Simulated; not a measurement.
# GeNH4 (doublet): one geometry, many settings at a displaced geometry (v1)

What do other methods and options give for GeNH4 (doublet) at this geometry, and how long do they take?

The runs use an electronic-structure code, Gaussian basis; the settings change from run to run.

24 further runs of the same task are left out: 1 for a known fault of the program, 12 that didn't finish, 11 set aside as unsound or not needed.

## 1. The geometry

The geometry is a PBE0/def2-TZVP stationary point (not a proven minimum) with its atoms shifted at random (size 0.040 Å). No spin-orbit coupling is included. The filled d shell of Ge may be among the frozen orbitals whatever the setting's name suggests; the logs give the count.

6 atoms, charge 0, spin multiplicity 2.

Atoms are counted from 1 here; the program's logs count them from 0.

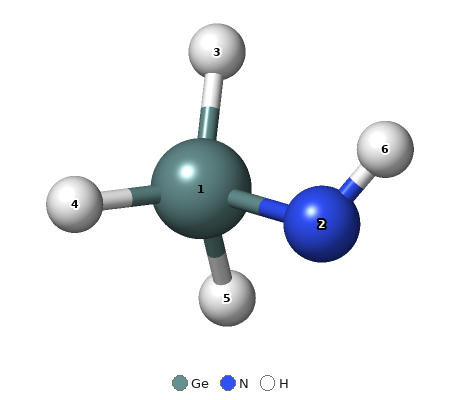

The geometry (germanium teal, nitrogen blue, hydrogen white); atoms are numbered from 1 in the order of the file.

## 2. BCCD on UHF/STO-3G

Input file in.yaml:

```yaml
crystal:
  periodic: [false, false, false]
  atoms:
    - {symbol: Ge, position_ang: [0.001694, 0.015630, 0.300407]}
    - {symbol: N, position_ang: [0.000861, -0.141423, -1.574381]}
    - {symbol: H, position_ang: [0.048825, 1.508618, 0.772001]}
    - {symbol: H, position_ang: [1.203801, -0.739982, 0.763867]}
    - {symbol: H, position_ang: [-1.354089, -0.723802, 0.712378]}
    - {symbol: H, position_ang: [-0.032625, 0.794000, -2.019751]}
basis:
  gaussian: {orbitals: STO-3G}
magnetization: {spin_polarized: true, initial_magnetization: 1}
hamiltonian: {pseudopotentials: {relativity: none}}
correlation: {method: bccd, electrons: outside_noble_gas, diis_vectors: 2}
```

Launch:

```bash
dft run in.yaml --threads 1 --pin off --events-out ev --progress --plain --max-ram 2393MiB
```

What it wrote:

```text
Functional definition: HF
  name "HF"
  cite "Fock, Z. Phys. 61, 126 (1930) doi:10.1007/BF01340294"
  parent pbe
  exchange = exact_x
  correlation = 0
301 factors; integrals over basis functions are off by at most 2.8e-5 eV
mean field evaluation 1: about -57354.6071 eV, gradient 9.9e0 eV
mean field evaluation 2: about -57354.6274 eV, gradient 9.9e0 eV
mean field evaluation 4: about -57355.6275 eV, gradient 8.9e-1 eV
mean field evaluation 8: about -57355.6410 eV, gradient 7.8e-3 eV
mean field evaluation 16: about -57355.6175 eV, gradient 2.9e-1 eV
mean field evaluation 32: about -57353.7511 eV, gradient 1.1e-4 eV
mean field -57355.64097461 eV, -2107.7809287672 hartree, gradient 7.0e-7 eV, S^2 0.761565; 1 other end points of the search recorded, 0 dependent functions left out
determinant -57355.64097461 eV, -2107.7809287672 hartree, with singles and doubles -57358.31015463 eV, -2107.8790193237 hartree
determinant -57353.75111306 eV, -2107.7114776360 hartree, with singles and doubles -57356.26546567 eV, -2107.8038783901 hartree
15 core orbitals not correlated, not the lowest: weight in the atoms' cores, before any rotation towards them, 0.834 or more for the frozen orbitals, at most 0.159 for the correlated occupied ones
reference -57355.64097461 eV, -2107.7809287672 hartree; 7, 6 occupied and 5, 6 virtual orbitals, 301 factors
second order -1.81756479 eV of doubles, -0.00000000 eV of singles
cycle   1  -2.66825857 eV  change    9.2e-4 eV  update   3.4e-3
cycle   2  -2.66689455 eV  change    1.4e-3 eV  update   8.6e-4
cycle   3  -2.66650931 eV  change    3.9e-4 eV  update   5.4e-4
cycle   4  -2.66655180 eV  change   -4.2e-5 eV  update   2.4e-4
cycle   5  -2.66676437 eV  change   -2.1e-4 eV  update   1.1e-4
cycle   6  -2.66686452 eV  change   -1.0e-4 eV  update   5.6e-5
cycle   7  -2.66691361 eV  change   -4.9e-5 eV  update   2.7e-5
cycle   8  -2.66693195 eV  change   -1.8e-5 eV  update   1.5e-5
cycle   9  -2.66693941 eV  change   -7.5e-6 eV  update   8.7e-6
Total energy: -57358.30791403 eV, -2107.8789369829 hartree
```

Wall time 0.51 s (1 thread of AMD EPYC 7R43, shared host).

From the report: ⟨S²⟩ of the determinant 0.762 (pure doublet: 0.75); correlation -2.6669 eV; largest double amplitude 0.05.

## 3. CCSD on UHF/cc-pVDZ

in.yaml: that of step 2 with these lines changed.

```diff
@@ -10,5 +10,7 @@
 basis:
-  gaussian: {orbitals: STO-3G}
+  gaussian: {orbitals: cc-pVDZ}
 magnetization: {spin_polarized: true, initial_magnetization: 1}
 hamiltonian: {pseudopotentials: {relativity: none}}
-correlation: {method: bccd, electrons: outside_noble_gas, diis_vectors: 2}
+correlation: {method: ccsd, electrons: outside_noble_gas}
+accuracy: high
+scf: {lower_state_search: off}
```

The command is unchanged.

What it wrote:

```text
Functional definition: HF
  name "HF"
  cite "Fock, Z. Phys. 61, 126 (1930) doi:10.1007/BF01340294"
  parent pbe
  exchange = exact_x
  correlation = 0
these checks for a lower state are left out or cut short: stability, starts, cluster_reference, orbital_swaps, neighbouring_geometries, increment
1375 factors; integrals over basis functions are off by at most 4.6e-9 eV
mean field evaluation 1: about -58013.8528 eV, gradient 1.7e1 eV
mean field evaluation 2: about -58013.8854 eV, gradient 1.7e1 eV
mean field evaluation 4: about -58016.1738 eV, gradient 2.3e0 eV
mean field evaluation 8: about -58016.2539 eV, gradient 2.5e-3 eV
mean field -58016.25394203 eV, -2132.0580075401 hartree, gradient 1.9e-8 eV, S^2 0.760687; 0 other end points of the search recorded, 0 dependent functions left out
15 core orbitals not correlated: weight in the atoms' cores, before any rotation towards them, 0.998 or more for the frozen orbitals, at most 0.002 for the correlated occupied ones
reference -58016.25394203 eV, -2132.0580075401 hartree; 7, 6 occupied and 39, 40 virtual orbitals, 1375 factors
second order -6.46207722 eV of doubles, -0.00000000 eV of singles
cycle   1  -7.20120526 eV  change   -7.4e-1 eV  update   6.7e-2
cycle   2  -7.48386345 eV  change   -2.8e-1 eV  update   2.4e-2
cycle   3  -7.52471188 eV  change   -4.1e-2 eV  update   1.0e-2
cycle   4  -7.52495117 eV  change   -2.4e-4 eV  update   4.6e-3
cycle   5  -7.52557678 eV  change   -6.3e-4 eV  update   2.0e-3
cycle   6  -7.52605638 eV  change   -4.8e-4 eV  update   7.6e-4
cycle   7  -7.52616734 eV  change   -1.1e-4 eV  update   2.9e-4
cycle   8  -7.52625240 eV  change   -8.5e-5 eV  update   1.2e-4
cycle   9  -7.52622816 eV  change    2.4e-5 eV  update   5.2e-5
cycle  10  -7.52621825 eV  change    9.9e-6 eV  update   2.5e-5
cycle  11  -7.52622250 eV  change   -4.2e-6 eV  update   1.7e-5
cycle  12  -7.52622154 eV  change    9.6e-7 eV  update   1.3e-5
cycle  13  -7.52622075 eV  change    7.9e-7 eV  update   9.7e-6
cycle  14  -7.52621663 eV  change    4.1e-6 eV  update   5.5e-6
cycle  15  -7.52621653 eV  change    1.0e-7 eV  update   3.0e-6
cycle  16  -7.52621713 eV  change   -6.0e-7 eV  update   1.5e-6
cycle  17  -7.52621716 eV  change   -2.9e-8 eV  update   7.5e-7
cycle  18  -7.52621699 eV  change    1.7e-7 eV  update   3.5e-7
cycle  19  -7.52621683 eV  change    1.6e-7 eV  update   1.5e-7
cycle  20  -7.52621681 eV  change    2.1e-8 eV  update   7.1e-8
cycle  21  -7.52621683 eV  change   -2.2e-8 eV  update   4.0e-8
cycle  22  -7.52621683 eV  change    1.7e-9 eV  update   2.5e-8
cycle  23  -7.52621687 eV  change   -4.6e-8 eV  update   8.9e-8
cycle  24  -7.52621688 eV  change   -9.4e-9 eV  update   2.4e-8
cycle  25  -7.52621689 eV  change   -2.6e-9 eV  update   7.7e-9
cycle  26  -7.52621689 eV  change   -1.4e-9 eV  update   3.4e-9
cycle  27  -7.52621689 eV  change  -8.4e-10 eV  update   1.8e-9
cycle  28  -7.52621689 eV  change  -5.0e-10 eV  update   1.1e-9
Total energy: -58023.78015891 eV, -2132.3345909093 hartree
Checks for a lower state left out: stability, starts, cluster_reference, orbital_swaps, neighbouring_geometries, increment
```

Wall time 6 s (1 thread of AMD EPYC 7R43, shared host); peak memory 0.28 GiB.

From the report: ⟨S²⟩ of the determinant 0.761 (pure doublet: 0.75); correlation -7.5262 eV; T1 0.014; largest double amplitude 0.03.

## 4. HF/cc-pVDZ

in.yaml: that of step 3 with these lines changed.

```diff
@@ -11,6 +11,5 @@
   gaussian: {orbitals: cc-pVDZ}
-magnetization: {spin_polarized: true, initial_magnetization: 1}
-hamiltonian: {pseudopotentials: {relativity: none}}
-correlation: {method: ccsd, electrons: outside_noble_gas}
-accuracy: high
+magnetization: {spin_polarized: false, initial_magnetization: 1}
+hamiltonian: {xc: hf}
 scf: {lower_state_search: off}
+output: {orbitals: {seedname: orbitals}}
```

Same command.

What it wrote:

```text
Functional definition: HF
  name "HF"
  cite "Fock, Z. Phys. 61, 126 (1930) doi:10.1007/BF01340294"
  parent pbe
  exchange = exact_x
  correlation = 0
these checks for a lower state are left out or cut short: stability, starts, cluster_reference, orbital_swaps, neighbouring_geometries, increment
635 factors; integrals over basis functions are off by at most 1.2e-3 eV
mean field evaluation 1: about -58013.6284 eV, gradient 2.2e1 eV
mean field evaluation 2: about -58013.6315 eV, gradient 2.2e1 eV
mean field evaluation 4: about -58016.0991 eV, gradient 2.4e0 eV
mean field evaluation 8: about -58016.1356 eV, gradient 8.5e-4 eV
mean field -58016.13558246 eV, -2132.0536579063 hartree, gradient 1.8e-6 eV, S^2 0.750000; 0 other end points of the search recorded, 0 dependent functions left out
reference -58016.13558246 eV, -2132.0536579063 hartree; 22, 21 occupied and 39, 40 virtual orbitals, 635 factors
Total energy: -58016.13558246 eV, -2132.0536579063 hartree
Checks for a lower state left out: stability, starts, cluster_reference, orbital_swaps, neighbouring_geometries, increment
```

Run time: 0.78 s. Hardware: 1 thread of AMD EPYC 7R43, shared host.

## 5. CISDT/STO-3G

in.yaml: that of step 4 with these lines changed.

```diff
@@ -10,6 +10,5 @@
 basis:
-  gaussian: {orbitals: cc-pVDZ}
+  gaussian: {orbitals: STO-3G}
 magnetization: {spin_polarized: false, initial_magnetization: 1}
-hamiltonian: {xc: hf}
+correlation: {active_space: {ras: {orbitals: [11, 1, 5], electrons: 23, max_holes: 3, max_particles: 3}, fixed_orbitals: true}}
 scf: {lower_state_search: off}
-output: {orbitals: {seedname: orbitals}}
```

Same command.

What it wrote:

```text
Functional definition: HF
  name "HF"
  cite "Fock, Z. Phys. 61, 126 (1930) doi:10.1007/BF01340294"
  parent pbe
  exchange = exact_x
  correlation = 0
these checks for a lower state are left out or cut short: stability, starts, cluster_reference, orbital_swaps, neighbouring_geometries, increment
301 factors; integrals over basis functions are off by at most 2.8e-5 eV
mean field evaluation 1: about -57354.4820 eV, gradient 1.3e1 eV
mean field evaluation 2: about -57354.5026 eV, gradient 1.3e1 eV
mean field evaluation 4: about -57355.5643 eV, gradient 9.6e-1 eV
mean field evaluation 8: about -57355.5710 eV, gradient 3.2e-5 eV
mean field -57355.57098025 eV, -2107.7783565218 hartree, gradient 1.3e-6 eV, S^2 0.750000; 0 other end points of the search recorded, 0 dependent functions left out
reference -57355.57098025 eV, -2107.7783565218 hartree; 22, 21 occupied and 5, 6 virtual orbitals, 301 factors
state -57358.29445977 eV, -2107.8784425482 hartree
Total energy: -57358.29445977 eV, -2107.8784425482 hartree
Checks for a lower state left out: stability, starts, cluster_reference, orbital_swaps, neighbouring_geometries, increment
```

It took 1.7 s on 1 thread of AMD EPYC 7R43, shared host.

From the report: 148,682 determinants.

## 6. CCSDT on ROHF/STO-3G

in.yaml: that of step 5 with these lines changed.

```diff
@@ -12,3 +12,2 @@
 magnetization: {spin_polarized: false, initial_magnetization: 1}
-correlation: {active_space: {ras: {orbitals: [11, 1, 5], electrons: 23, max_holes: 3, max_particles: 3}, fixed_orbitals: true}}
-scf: {lower_state_search: off}
+correlation: {method: ccsdt, electrons: outside_noble_gas}
```

Same command.

What it wrote:

```text
Functional definition: HF
  name "HF"
  cite "Fock, Z. Phys. 61, 126 (1930) doi:10.1007/BF01340294"
  parent pbe
  exchange = exact_x
  correlation = 0
392 factors; integrals over basis functions are off by at most 4.3e-8 eV
mean field evaluation 1: about -57354.4789 eV, gradient 1.3e1 eV
mean field evaluation 2: about -57354.5028 eV, gradient 1.3e1 eV
mean field evaluation 4: about -57355.5649 eV, gradient 9.6e-1 eV
mean field evaluation 8: about -57355.5712 eV, gradient 3.2e-5 eV
mean field evaluation 16: about -57355.5459 eV, gradient 5.3e-2 eV
mean field evaluation 32: about -57353.7311 eV, gradient 3.8e-1 eV
mean field -57355.57118573 eV, -2107.7783640732 hartree, gradient 1.4e-6 eV, S^2 0.750000; 1 other end points of the search recorded, 0 dependent functions left out
determinant -57355.57118573 eV, -2107.7783640732 hartree, with singles and doubles -57358.31007529 eV, -2107.8790164081 hartree
determinant -57353.72966513 eV, -2107.7106894393 hartree, with singles and doubles -57356.26454950 eV, -2107.8038447215 hartree
15 core orbitals not correlated, not the lowest: weight in the atoms' cores, before any rotation towards them, 0.868 or more for the frozen orbitals, at most 0.161 for the correlated occupied ones
reference -57355.57118573 eV, -2107.7783640732 hartree; 7, 6 occupied and 5, 6 virtual orbitals, 392 factors
second order -1.83548222 eV of doubles, -0.03073306 eV of singles
cycle   1  -2.41234957 eV  change   -5.4e-1 eV  update   6.5e-2
cycle   2  -2.73500395 eV  change   -3.2e-1 eV  update   2.7e-2
cycle   3  -2.76311186 eV  change   -2.8e-2 eV  update   8.3e-3
cycle   4  -2.77196667 eV  change   -8.9e-3 eV  update   4.5e-3
cycle   5  -2.77347897 eV  change   -1.5e-3 eV  update   2.1e-3
cycle   6  -2.77371276 eV  change   -2.3e-4 eV  update   1.1e-3
cycle   7  -2.77380162 eV  change   -8.9e-5 eV  update   5.1e-4
cycle   8  -2.77401181 eV  change   -2.1e-4 eV  update   2.4e-4
cycle   9  -2.77413839 eV  change   -1.3e-4 eV  update   9.6e-5
cycle  10  -2.77409458 eV  change    4.4e-5 eV  update   4.1e-5
cycle  11  -2.77408762 eV  change    7.0e-6 eV  update   2.1e-5
cycle  12  -2.77407536 eV  change    1.2e-5 eV  update   1.3e-5
cycle  13  -2.77408112 eV  change   -5.8e-6 eV  update   8.7e-6
cycle  14  -2.77409154 eV  change   -1.0e-5 eV  update   6.3e-6
cycle  15  -2.77409022 eV  change    1.3e-6 eV  update   3.6e-6
cycle  16  -2.77408727 eV  change    3.0e-6 eV  update   1.9e-6
cycle  17  -2.77408582 eV  change    1.5e-6 eV  update   1.0e-6
Total energy: -57358.34527155 eV, -2107.8803098466 hartree
```

It took 0.9 s on 1 thread of AMD EPYC 7R43, shared host.

From the report: correlation -2.7741 eV; T1 0.012; largest double amplitude 0.05.

[end of part 1 of 2]
